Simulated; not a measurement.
## Te2Pt (P-3m1): the Drude term of Re ε in the infrared

Re ε of Te2Pt (P-3m1) along x at low photon energies is read from one computed spectrum; the carriers' damping was typed as γ = 0.1 eV. x, y and z are the Cartesian axes of the input cell.

It takes space group P-3m1 (No. 164, trigonal). The conventional cell has a = 4.010 Å, b = 4.010 Å, c = 5.201 Å, α = 90.00°, β = 90.00°, γ = 120.00°. Pt on site a has 6 Te at 2.66 Å as nearest neighbours. Te on site d is surrounded by 3 Pt at 2.66 Å.

Method: PBE, independent particles, k-mesh 12×12×7 with interpolation inside its cells, Gaussian parameter 0.15 eV.

Launch of the response step: `dft run input.yaml --threads 4 --pin off --max-ram 8192MiB --backend cpu --events-out ev --progress --plain --runs-dir out`. The run took 7.1 min, on 4 threads of Intel(R) Xeon(R) Platinum 8488C (Sapphire Rapids), on a shared host.

```tsv
photon energy E (eV)	wavelength (µm)	Re ε
0.25	4.96	-198.4
0.30	4.13	-129.4
0.35	3.54	-83.9
0.40	3.10	-52.3
0.50	2.48	-13.0
0.60	2.07	?
0.70	1.77	11.3
```

A Drude term over a constant background gives Re ε = ε_b − ωp²/(E² + γ²), linear in 1/(E² + γ²).

Working, on the rows shown:

| x = 1/(E² + γ²) (eV⁻²) | y = Re ε |
| --- | --- |
| 13.7931 | -198.4 |
| 10 | -129.4 |
| 7.54717 | -83.9 |
| 5.88235 | -52.3 |
| 3.84615 | -13 |
| 2 | 11.3 |

Means: x̄ = 7.1781, ȳ = -77.617. Σ(x − x̄)(y − ȳ) = -1656, Σ(x − x̄)² = 91.45. Slope = -1656 / 91.45 = -18.11; intercept = ȳ − slope · x̄ = 52.361. The line misses the rows shown by at most 4.8.

What does the fit predict for the withheld row, and how well does it do?

At x = 2.7027 the line gives y = 3.4221. The run gave 6.4, so the interpolation is off by 3, 1.4 % of the range in the table.

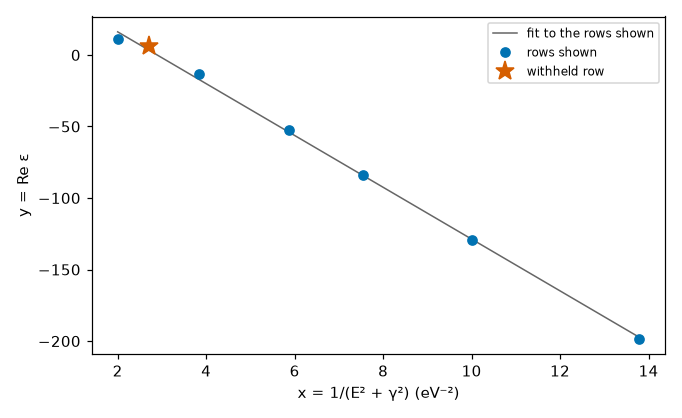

Refitted with all rows, the slope is -18.21 and the intercept 53.474. These give ωp = √(−slope) = 4.27 eV, against 4.33 eV from the program's Fermi-surface sum, and a background ε_b = 53.5 from interband transitions. The cell comes from an older database entry, whose edges can be off by a per cent or so. The values come from a sum over the points of one k-mesh and carry its error, which is largest for Fermi-surface quantities. Spin-orbit coupling is left out.

[Logs are printed without paths, hosts, clocks, repeated set-up lines and the standing remarks that a program may print on its own settings, such as how far it seeks lower states.]
